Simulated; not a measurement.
# AlH3 (triplet): wave-function methods side by side at scale of all distances = 1.099, cc-pVDZ

Aim: climb from Hartree-Fock through coupled cluster and multireference methods for AlH3 (triplet) at one geometry and basis, and see what each rung misses.

Computed with an electronic-structure code, Gaussian basis. Level: cc-pVDZ, core rule «outside noble gas», up to 5 orbitals frozen.

The runs, in order: UHF; CCSD(T) on ROHF; CCSD(T) on UHF; BCCD(T) on ROHF; CISD; CCSDT(Q) on ROHF; CCSDT(Q) on UHF; CASSCF and MRCISD+Q, 4 electrons in 4 orbitals; CASSCF and NEVPT2, 4 electrons in 4 orbitals; CASSCF and MRCISD+Q, 6 electrons in 7 orbitals; CASSCF and NEVPT2, 6 electrons in 7 orbitals; Full CI.

19 further runs of the same task are left out: 14 that didn't finish, 5 set aside as unsound or not needed.

### Step 1. The geometry

The geometry derives from a PBE0/def2-TZVP stationary point (not a proven minimum). All distances are scaled together.

4 atoms, charge 0, spin multiplicity 3.

Atoms are counted from 1 here; the program's logs count them from 0.

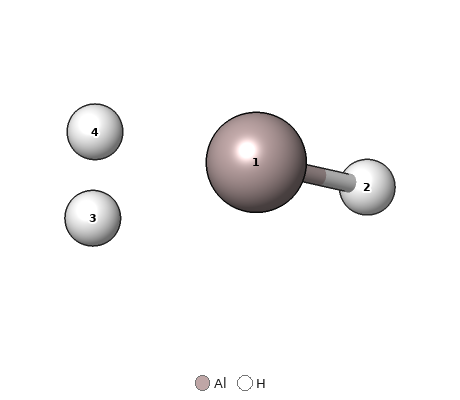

The structure; aluminium light grey, hydrogen white; atoms are numbered from 1 in the order of the file.

In the tables R marks a restricted open-shell determinant and U an unrestricted one; 'pair' is the active space of 4 electrons in 4 orbitals; 'valence' is the active space of 6 electrons in 7 orbitals; energies count from the table's Hartree-Fock row.

### Step 2. UHF

Contents of in.yaml:

```yaml
crystal:
  periodic: [false, false, false]
  atoms:
    - {symbol: Al, position_ang: [0.000000, 0.081780, -0.105101]}
    - {symbol: H, position_ang: [0.000000, -1.508278, -0.828626]}
    - {symbol: H, position_ang: [0.462294, -0.340441, 1.821033]}
    - {symbol: H, position_ang: [-0.462294, -0.340441, 1.821033]}
basis:
  gaussian: {orbitals: cc-pVDZ}
magnetization: {spin_polarized: true, initial_magnetization: 2}
hamiltonian: {xc: hf}
output: {orbitals: {seedname: orbitals}}
```

Command:

```console
> dft run in.yaml --threads 1 --pin off --events-out ev --progress --plain --max-ram 2393MiB
```

Log:

```text
Functional definition: HF
  name "HF"
  cite "Fock, Z. Phys. 61, 126 (1930) doi:10.1007/BF01340294"
  parent pbe
  exchange = exact_x
  correlation = 0
310 factors; integrals over basis functions are off by at most 1.1e-3 eV
mean field evaluation 1: about -6625.7304 eV, gradient 6.6e0 eV
mean field evaluation 2: about -6625.7329 eV, gradient 6.6e0 eV
mean field evaluation 4: about -6626.6719 eV, gradient 1.0e0 eV
mean field evaluation 8: about -6626.7271 eV, gradient 1.9e-2 eV
mean field -6626.72709660 eV, -243.5277290429 hartree, gradient 2.1e-5 eV, S^2 2.006990; 0 other end points of the search recorded, 0 dependent functions left out
reference -6626.72709660 eV, -243.5277290429 hartree; 9, 7 occupied and 24, 26 virtual orbitals, 310 factors
Total energy: -6626.72709660 eV, -243.5277290429 hartree
```

It took 0.18 s on 1 thread of Arm Neoverse V1, shared host.

From the report: ⟨S²⟩ of the determinant 2.007 (pure triplet: 2.00).

### Step 3. CCSD(T) on ROHF

Edit in.yaml of step 2 so:

```diff
@@ -9,4 +9,3 @@
   gaussian: {orbitals: cc-pVDZ}
-magnetization: {spin_polarized: true, initial_magnetization: 2}
-hamiltonian: {xc: hf}
-output: {orbitals: {seedname: orbitals}}
+magnetization: {spin_polarized: false, initial_magnetization: 2}
+correlation: {method: ccsd_t, electrons: outside_noble_gas}
```

The command is unchanged.

Log, shortened:

```text
Functional definition: HF
  name "HF"
  cite "Fock, Z. Phys. 61, 126 (1930) doi:10.1007/BF01340294"
  parent pbe
[...]
310 factors; integrals over basis functions are off by at most 1.1e-3 eV
[...]
mean field -6626.69007344 eV, -243.5263684671 hartree, gradient 6.6e-6 eV, S^2 2.000000; 1 other end points of the search recorded, 0 dependent functions left out
determinant -6626.69007344 eV, -243.5263684671 hartree, with singles and doubles -6629.26155649 eV, -243.6208687263 hartree
determinant -6624.15878505 eV, -243.4333453345 hartree, with singles and doubles -6626.77176517 eV, -243.5293705829 hartree
5 core orbitals not correlated: weight in the atoms' cores, before any rotation towards them, 1.000 or more for the frozen orbitals, at most 0.000 for the correlated occupied ones
reference -6626.69007344 eV, -243.5263684671 hartree; 4, 2 occupied and 24, 26 virtual orbitals, 310 factors
second order -1.89286814 eV of doubles, -0.01919036 eV of singles
cycle   1  -2.57168114 eV  change   -2.0e-4 eV  update   5.5e-4
[...]
cycle   8  -2.57189047 eV  change    9.6e-7 eV  update   1.3e-6
perturbative correction -0.05022126 eV, -0.0018455972 hartree
Total energy: -6629.31218517 eV, -243.6227292959 hartree
```

Wall time 0.6 s (1 thread of Arm Neoverse V1, shared host).

From the report: correlation -2.6221 eV; T1 0.028; largest double amplitude 0.05.

### Step 4. CCSD(T) on UHF

Edit in.yaml of step 3 so:

```diff
@@ -9,3 +9,3 @@
   gaussian: {orbitals: cc-pVDZ}
-magnetization: {spin_polarized: false, initial_magnetization: 2}
+magnetization: {spin_polarized: true, initial_magnetization: 2}
 correlation: {method: ccsd_t, electrons: outside_noble_gas}
```

Launched as before.

Log, shortened:

```text
Functional definition: HF
  name "HF"
  cite "Fock, Z. Phys. 61, 126 (1930) doi:10.1007/BF01340294"
  parent pbe
[...]
310 factors; integrals over basis functions are off by at most 1.1e-3 eV
[...]
mean field -6626.72709660 eV, -243.5277290429 hartree, gradient 2.2e-6 eV, S^2 2.006990; 1 other end points of the search recorded, 0 dependent functions left out
determinant -6626.72709660 eV, -243.5277290429 hartree, with singles and doubles -6629.26354242 eV, -243.6209417076 hartree
determinant -6624.19860344 eV, -243.4348086332 hartree, with singles and doubles -6626.77407400 eV, -243.5294554307 hartree
5 core orbitals not correlated: weight in the atoms' cores, before any rotation towards them, 1.000 or more for the frozen orbitals, at most 0.000 for the correlated occupied ones
reference -6626.72709660 eV, -243.5277290429 hartree; 4, 2 occupied and 24, 26 virtual orbitals, 310 factors
second order -1.88409933 eV of doubles, -0.00000000 eV of singles
cycle   1  -2.53661298 eV  change   -1.7e-4 eV  update   5.8e-4
[...]
cycle   7  -2.53682374 eV  change   -5.3e-6 eV  update   1.8e-6
perturbative correction -0.04887363 eV, -0.0017960727 hartree
Total energy: -6629.31279396 eV, -243.6227516685 hartree
```

Wall time 0.6 s (1 thread of Arm Neoverse V1, shared host).

From the report: ⟨S²⟩ of the determinant 2.007 (pure triplet: 2.00); correlation -2.5857 eV; T1 0.020; largest double amplitude 0.05.

### Step 5. BCCD(T) on ROHF

Edit in.yaml of step 4 so:

```diff
@@ -9,3 +9,3 @@
   gaussian: {orbitals: cc-pVDZ}
-magnetization: {spin_polarized: true, initial_magnetization: 2}
-correlation: {method: ccsd_t, electrons: outside_noble_gas}
+magnetization: {spin_polarized: false, initial_magnetization: 2}
+correlation: {method: bccd_t, electrons: outside_noble_gas}
```

Launched as before.

Log, shortened:

```text
Functional definition: HF
  name "HF"
  cite "Fock, Z. Phys. 61, 126 (1930) doi:10.1007/BF01340294"
  parent pbe
[...]
310 factors; integrals over basis functions are off by at most 1.1e-3 eV
[...]
mean field -6626.69007344 eV, -243.5263684671 hartree, gradient 6.6e-6 eV, S^2 2.000000; 1 other end points of the search recorded, 0 dependent functions left out
determinant -6626.69007344 eV, -243.5263684671 hartree, with singles and doubles -6629.26155649 eV, -243.6208687263 hartree
determinant -6624.15878505 eV, -243.4333453345 hartree, with singles and doubles -6626.77176517 eV, -243.5293705829 hartree
5 core orbitals not correlated: weight in the atoms' cores, before any rotation towards them, 1.000 or more for the frozen orbitals, at most 0.000 for the correlated occupied ones
reference -6626.69007344 eV, -243.5263684671 hartree; 4, 2 occupied and 24, 26 virtual orbitals, 310 factors
second order -1.89286814 eV of doubles, -0.01919036 eV of singles
cycle   1  -2.57364176 eV  change   -2.2e-3 eV  update   6.1e-3
[...]
cycle   9  -2.57121211 eV  change    2.4e-6 eV  update   4.1e-6
perturbative correction -0.05118805 eV, -0.0018811263 hartree
Total energy: -6629.31247361 eV, -243.6227398956 hartree
```

Run time: 0.75 s. Hardware: 1 thread of Arm Neoverse V1, shared host.

From the report: correlation -2.6224 eV; largest double amplitude 0.05.

### Step 6. CISD

Edit in.yaml of step 5 so:

```diff
@@ -10,2 +10,2 @@
 magnetization: {spin_polarized: false, initial_magnetization: 2}
-correlation: {method: bccd_t, electrons: outside_noble_gas}
+correlation: {active_space: {ras: {orbitals: [2, 2, 24], electrons: 6, max_holes: 2, max_particles: 2}, fixed_orbitals: true}}
```

The command is unchanged.

Log:

```text
Functional definition: HF
  name "HF"
  cite "Fock, Z. Phys. 61, 126 (1930) doi:10.1007/BF01340294"
  parent pbe
  exchange = exact_x
  correlation = 0
310 factors; integrals over basis functions are off by at most 1.1e-3 eV
mean field evaluation 1: about -6625.7872 eV, gradient 7.3e0 eV
mean field evaluation 2: about -6625.7892 eV, gradient 7.3e0 eV
mean field evaluation 4: about -6626.6563 eV, gradient 1.0e0 eV
mean field evaluation 8: about -6626.6901 eV, gradient 5.8e-3 eV
mean field -6626.69007344 eV, -243.5263684671 hartree, gradient 6.6e-6 eV, S^2 2.000000; 0 other end points of the search recorded, 0 dependent functions left out
reference -6626.69007344 eV, -243.5263684671 hartree; 9, 7 occupied and 24, 26 virtual orbitals, 310 factors
state -6629.18565272 eV, -243.6180793140 hartree
Total energy: -6629.18565272 eV, -243.6180793140 hartree
```

Wall time 0.48 s (1 thread of Arm Neoverse V1, shared host).

From the report: 11,676 determinants.

### Step 7. CCSDT(Q) on ROHF

Edit in.yaml of step 6 so:

```diff
@@ -10,2 +10,2 @@
 magnetization: {spin_polarized: false, initial_magnetization: 2}
-correlation: {active_space: {ras: {orbitals: [2, 2, 24], electrons: 6, max_holes: 2, max_particles: 2}, fixed_orbitals: true}}
+correlation: {method: ccsdt_q, electrons: outside_noble_gas}
```

Launched as before.

Log, shortened:

```text
Functional definition: HF
  name "HF"
  cite "Fock, Z. Phys. 61, 126 (1930) doi:10.1007/BF01340294"
  parent pbe
[...]
613 factors; integrals over basis functions are off by at most 1.4e-7 eV
[...]
mean field -6626.69010334 eV, -243.5263695659 hartree, gradient 7.1e-6 eV, S^2 2.000000; 1 other end points of the search recorded, 0 dependent functions left out
determinant -6626.69010334 eV, -243.5263695659 hartree, with singles and doubles -6629.26157610 eV, -243.6208694467 hartree
determinant -6624.15880578 eV, -243.4333460963 hartree, with singles and doubles -6626.77174282 eV, -243.5293697613 hartree
5 core orbitals not correlated: weight in the atoms' cores, before any rotation towards them, 1.000 or more for the frozen orbitals, at most 0.000 for the correlated occupied ones
reference -6626.69010334 eV, -243.5263695659 hartree; 4, 2 occupied and 24, 26 virtual orbitals, 613 factors
second order -1.89289258 eV of doubles, -0.01919041 eV of singles
cycle   1  -2.34949650 eV  change   -4.4e-1 eV  update   6.2e-2
[...]
cycle  15  -2.64160859 eV  change    1.5e-7 eV  update   4.6e-7
perturbative correction -0.00102178 eV, -0.0000375498 hartree
Total energy: -6629.33273371 eV, -243.6234844408 hartree
```

It took 3.3 s on 1 thread of Arm Neoverse V1, shared host.

From the report: correlation -2.6426 eV; T1 0.030; largest double amplitude 0.06.

### Step 8. CCSDT(Q) on UHF

Edit in.yaml of step 7 so:

```diff
@@ -9,3 +9,3 @@
   gaussian: {orbitals: cc-pVDZ}
-magnetization: {spin_polarized: false, initial_magnetization: 2}
+magnetization: {spin_polarized: true, initial_magnetization: 2}
 correlation: {method: ccsdt_q, electrons: outside_noble_gas}
```

Same command.

Log, shortened:

```text
Functional definition: HF
  name "HF"
  cite "Fock, Z. Phys. 61, 126 (1930) doi:10.1007/BF01340294"
  parent pbe
[...]
613 factors; integrals over basis functions are off by at most 1.4e-7 eV
[...]
mean field -6626.72712668 eV, -243.5277301487 hartree, gradient 2.3e-6 eV, S^2 2.006990; 1 other end points of the search recorded, 0 dependent functions left out
determinant -6626.72712668 eV, -243.5277301487 hartree, with singles and doubles -6629.26356199 eV, -243.6209424270 hartree
determinant -6624.19862422 eV, -243.4348093969 hartree, with singles and doubles -6626.77408495 eV, -243.5294558330 hartree
5 core orbitals not correlated: weight in the atoms' cores, before any rotation towards them, 1.000 or more for the frozen orbitals, at most 0.000 for the correlated occupied ones
reference -6626.72712668 eV, -243.5277301487 hartree; 4, 2 occupied and 24, 26 virtual orbitals, 613 factors
second order -1.88412329 eV of doubles, -0.00000000 eV of singles
cycle   1  -2.31950273 eV  change   -4.4e-1 eV  update   6.2e-2
[...]
cycle  15  -2.60501879 eV  change    8.1e-9 eV  update   4.1e-7
perturbative correction -0.00106703 eV, -0.0000392128 hartree
Total energy: -6629.33321251 eV, -243.6235020363 hartree
```

Wall time 3 s (1 thread of Arm Neoverse V1, shared host).

From the report: ⟨S²⟩ of the determinant 2.007 (pure triplet: 2.00); correlation -2.6061 eV; T1 0.022; largest double amplitude 0.06.

### Step 9. CASSCF and MRCISD+Q, 4 electrons in 4 orbitals

Edit in.yaml of step 8 so:

```diff
@@ -9,3 +9,3 @@
   gaussian: {orbitals: cc-pVDZ}
-magnetization: {spin_polarized: true, initial_magnetization: 2}
-correlation: {method: ccsdt_q, electrons: outside_noble_gas}
+magnetization: {spin_polarized: false, initial_magnetization: 2}
+correlation: {method: fic_mrcisd_q, electrons: outside_noble_gas, active_space: {window: {electrons: 4, orbitals: 4}}}
```

Same command.

Log:

```text
Functional definition: HF
  name "HF"
  cite "Fock, Z. Phys. 61, 126 (1930) doi:10.1007/BF01340294"
  parent pbe
  exchange = exact_x
  correlation = 0
310 factors; integrals over basis functions are off by at most 1.1e-3 eV
mean field evaluation 1: about -6625.7872 eV, gradient 7.3e0 eV
mean field evaluation 2: about -6625.7892 eV, gradient 7.3e0 eV
mean field evaluation 4: about -6626.6563 eV, gradient 1.0e0 eV
mean field evaluation 8: about -6626.6901 eV, gradient 5.8e-3 eV
mean field -6626.69007344 eV, -243.5263684671 hartree, gradient 6.6e-6 eV, S^2 2.000000; 0 other end points of the search recorded, 0 dependent functions left out
reference -6626.69007344 eV, -243.5263684671 hartree; 9, 7 occupied and 24, 26 virtual orbitals, 310 factors
state -6627.23105880 eV, -243.5462493125 hartree
contracted CI cycle   1: correlation 0.00000000 eV, 0.0000000000 hartree, residual 9.68e0 eV
contracted CI cycle   2: correlation -1.84842207 eV, -0.0679282583 hartree, residual 2.04e0 eV
contracted CI cycle   3: correlation -1.94878409 eV, -0.0716164945 hartree, residual 6.90e-1 eV
contracted CI cycle   4: correlation -1.96251747 eV, -0.0721211869 hartree, residual 2.76e-1 eV
contracted CI cycle   5: correlation -1.96468920 eV, -0.0722009962 hartree, residual 1.14e-1 eV
contracted CI cycle   6: correlation -1.96505919 eV, -0.0722145934 hartree, residual 5.18e-2 eV
contracted CI cycle   7: correlation -1.96512213 eV, -0.0722169061 hartree, residual 1.83e-2 eV
contracted CI cycle   8: correlation -1.96512913 eV, -0.0722171635 hartree, residual 7.21e-3 eV
contracted CI cycle   9: correlation -1.96513003 eV, -0.0722171964 hartree, residual 2.60e-3 eV
contracted CI cycle  10: correlation -1.96513018 eV, -0.0722172019 hartree, residual 9.51e-4 eV
state -6627.23105880 eV, -243.5462493125 hartree; corrected -6629.32178076 eV, -243.6230819272 hartree
state -6627.17081382 eV, -243.5440353501 hartree
contracted CI cycle   1: correlation 0.00000000 eV, 0.0000000000 hartree, residual 1.02e1 eV
contracted CI cycle   2: correlation -1.96214925 eV, -0.0721076549 hartree, residual 1.99e0 eV
contracted CI cycle   3: correlation -2.04507903 eV, -0.0751552682 hartree, residual 4.76e-1 eV
contracted CI cycle   4: correlation -2.05065783 eV, -0.0753602852 hartree, residual 1.66e-1 eV
contracted CI cycle   5: correlation -2.05130219 eV, -0.0753839650 hartree, residual 6.18e-2 eV
contracted CI cycle   6: correlation -2.05140724 eV, -0.0753878257 hartree, residual 2.54e-2 eV
contracted CI cycle   7: correlation -2.05142222 eV, -0.0753883761 hartree, residual 9.71e-3 eV
contracted CI cycle   8: correlation -2.05142452 eV, -0.0753884605 hartree, residual 3.55e-3 eV
contracted CI cycle   9: correlation -2.05142479 eV, -0.0753884705 hartree, residual 1.09e-3 eV
state -6627.17081382 eV, -243.5440353501 hartree; corrected -6629.33807871 eV, -243.6236808657 hartree
state -6627.17081382 eV, -243.5440353501 hartree; corrected -6629.33807871 eV, -243.6236808657 hartree
the orbitals are reached from a further start. From the first start the search ends at -6627.23105865 eV, -243.5462493070 hartree
WARN: the results are in doubt because another end's mean lies 0.060 eV lower, and its corrected mean 0.016 eV higher
Total energy: -6629.33807871 eV, -243.6236808657 hartree
In doubt: another end's mean lies 0.060 eV lower, and its corrected mean 0.016 eV higher
```

Wall time 1.5 s (1 thread of Arm Neoverse V1, shared host).

From the report: 18 determinants; active occupations 1.97, 1.00, 1.00, 0.03. Mind the lines of doubt at the end of the log.

### Step 10. CASSCF and NEVPT2, 4 electrons in 4 orbitals

Edit in.yaml of step 9 so:

```diff
@@ -10,2 +10,2 @@
 magnetization: {spin_polarized: false, initial_magnetization: 2}
-correlation: {method: fic_mrcisd_q, electrons: outside_noble_gas, active_space: {window: {electrons: 4, orbitals: 4}}}
+correlation: {method: sc_nevpt2, electrons: outside_noble_gas, active_space: {window: {electrons: 4, orbitals: 4}}}
```

Launched as before.

Log, shortened:

```text
Functional definition: HF
  name "HF"
  cite "Fock, Z. Phys. 61, 126 (1930) doi:10.1007/BF01340294"
  parent pbe
[...]
310 factors; integrals over basis functions are off by at most 1.1e-3 eV
[...]
mean field -6626.69007344 eV, -243.5263684671 hartree, gradient 6.6e-6 eV, S^2 2.000000; 0 other end points of the search recorded, 0 dependent functions left out
reference -6626.69007344 eV, -243.5263684671 hartree; 9, 7 occupied and 24, 26 virtual orbitals, 310 factors
state -6627.23105880 eV, -243.5462493125 hartree
state -6627.23105880 eV, -243.5462493125 hartree; corrected -6628.63750924 eV, -243.5979354126 hartree
state -6627.17081382 eV, -243.5440353501 hartree
state -6627.17081382 eV, -243.5440353501 hartree; corrected -6628.66280410 eV, -243.5988649816 hartree
state -6627.17081382 eV, -243.5440353501 hartree; corrected -6628.66280410 eV, -243.5988649816 hartree
the orbitals are reached from a further start. From the first start the search ends at -6627.23105865 eV, -243.5462493070 hartree
WARN: the results are in doubt because another end's mean lies 0.060 eV lower, and its corrected mean 0.025 eV higher
Total energy: -6628.66280410 eV, -243.5988649816 hartree
In doubt: another end's mean lies 0.060 eV lower, and its corrected mean 0.025 eV higher
```

Wall time 0.9 s (1 thread of Arm Neoverse V1, shared host).

From the report: 18 determinants; active occupations 1.97, 1.00, 1.00, 0.03. Mind the lines of doubt at the end of the log.

### Step 11. CASSCF and MRCISD+Q, 6 electrons in 7 orbitals

Edit in.yaml of step 10 so:

```diff
@@ -10,2 +10,2 @@
 magnetization: {spin_polarized: false, initial_magnetization: 2}
-correlation: {method: sc_nevpt2, electrons: outside_noble_gas, active_space: {window: {electrons: 4, orbitals: 4}}}
+correlation: {method: fic_mrcisd_q, electrons: outside_noble_gas, active_space: {window: {electrons: 6, orbitals: 7}, shells: [{species: Al, l: s, shell: 3}, {species: Al, l: p, shell: 3}, {species: H, l: s, shell: 1}]}}
```

The command is unchanged.

Log, shortened:

```text
Functional definition: HF
  name "HF"
  cite "Fock, Z. Phys. 61, 126 (1930) doi:10.1007/BF01340294"
  parent pbe
[...]
613 factors; integrals over basis functions are off by at most 1.4e-7 eV
[...]
mean field -6626.69010334 eV, -243.5263695659 hartree, gradient 7.1e-6 eV, S^2 2.000000; 0 other end points of the search recorded, 0 dependent functions left out
reference -6626.69010334 eV, -243.5263695659 hartree; 9, 7 occupied and 24, 26 virtual orbitals, 613 factors
state -6627.96841750 eV, -243.5733467449 hartree
contracted CI cycle   1: correlation 0.00000000 eV, 0.0000000000 hartree, residual 8.06e0 eV
contracted CI cycle   2: correlation -1.21941591 eV, -0.0448127080 hartree, residual 1.85e0 eV
contracted CI cycle   3: correlation -1.28738084 eV, -0.0473103734 hartree, residual 5.23e-1 eV
contracted CI cycle   4: correlation -1.29240716 eV, -0.0474950870 hartree, residual 1.56e-1 eV
contracted CI cycle   5: correlation -1.29286078 eV, -0.0475117572 hartree, residual 4.73e-2 eV
contracted CI cycle   6: correlation -1.29290454 eV, -0.0475133654 hartree, residual 1.54e-2 eV
contracted CI cycle   7: correlation -1.29290883 eV, -0.0475135231 hartree, residual 5.22e-3 eV
contracted CI cycle   8: correlation -1.29290934 eV, -0.0475135420 hartree, residual 1.79e-3 eV
contracted CI cycle   9: correlation -1.29290940 eV, -0.0475135441 hartree, residual 5.30e-4 eV
state -6627.96841750 eV, -243.5733467449 hartree; corrected -6629.30710651 eV, -243.6225426584 hartree
Total energy: -6629.30710651 eV, -243.6225426584 hartree
Checks for a lower state left out: starts, orbital_swaps
```

Run time: 1.5 s. Hardware: 1 thread of Arm Neoverse V1, shared host.

From the report: 600 determinants; active occupations 1.97, 1.96, 1.00, 1.00, 0.03, 0.03, 0.01.

[end of part 1 of 2]
